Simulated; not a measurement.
# How the atoms sit in Te₅O₄F₂₂

Te₅O₄F₂₂ in the tetragonal space group I4₁/a, a = 10.268 Å and c = 21.540 Å. The picture shows the structure after relaxing cell and atoms with PBEsol.

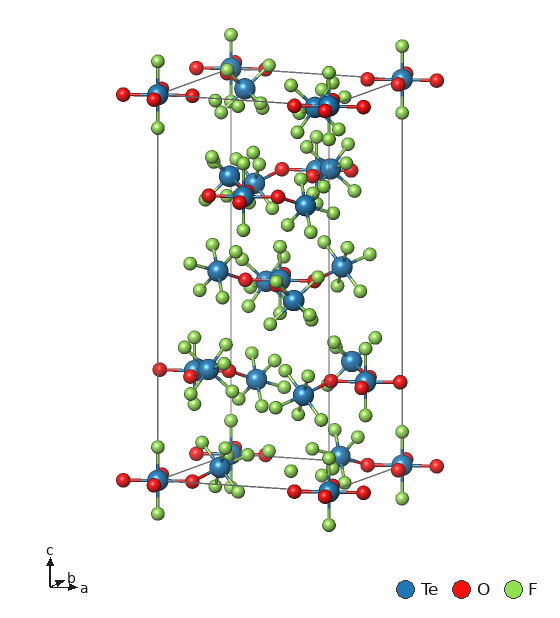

Thin lines mark the conventional cell. Atoms beyond the cell are drawn where they complete the neighbours of those inside.

**To which atoms is O bound?** To two Te.

**And seen from F: to which atoms is it bound?** To one Te.

Whether Te₅O₄F₂₂ takes this structure at room conditions isn't tested here.

The run (cell relaxation, PBEsol, Te5O4F22, 62 atoms, k-mesh 4×4×4, cutoff 420 eV) took 6.7 min on 8 threads of AMD EPYC 9R45 (Zen 5), shared host.
